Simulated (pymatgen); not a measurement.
# MnCoO₃ in two crystal structures

MnCoO₃ is shown here in two structures: trigonal R3̄ with a = 4.926 Å and c = 13.734 Å, and triclinic P1̄ with a = 3.006 Å, b = 5.647 Å, c = 6.727 Å, α = 106.8°, β = 91.9° and γ = 103.9°; both cells were computed by DFT. Both X-ray powder patterns were calculated from the crystal structure from 0° to 20° for Mo Kα radiation (0.7107 Å) (kinematic theory, neutral, spherical atoms, B factors of 0.8 to 1.4 Å²). Lines under 1 % of the strongest are left out.

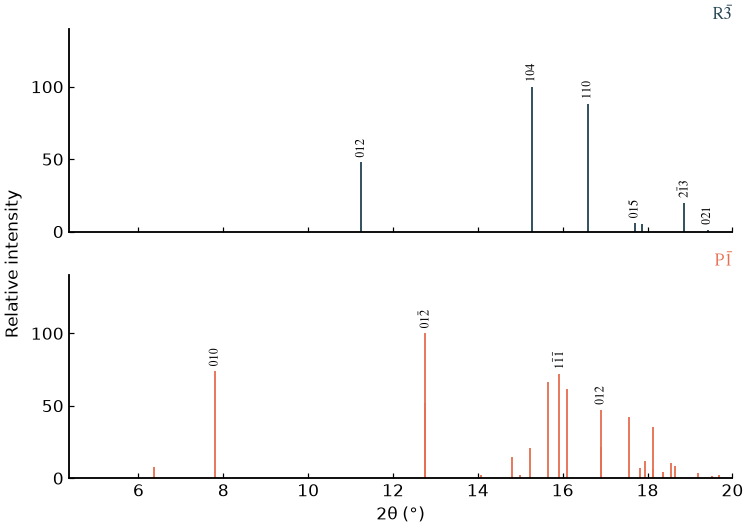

A line at 11.26° (48 %) points to R3̄: P1̄ has none within 0.6° of it. A line at 12.76° (100 %) points to P1̄: R3̄ has none within 0.6° of it. The R3̄ form takes 9.6 Å³ an atom, the P1̄ form 10.5 Å³. The simulation doesn't tell which of the two is stable.

What the underlying runs cost (pymatgen, X-ray powder pattern, MnCoO3): 2 runs, 2.2 s each, on 1 thread of Arm Neoverse N1, shared host.
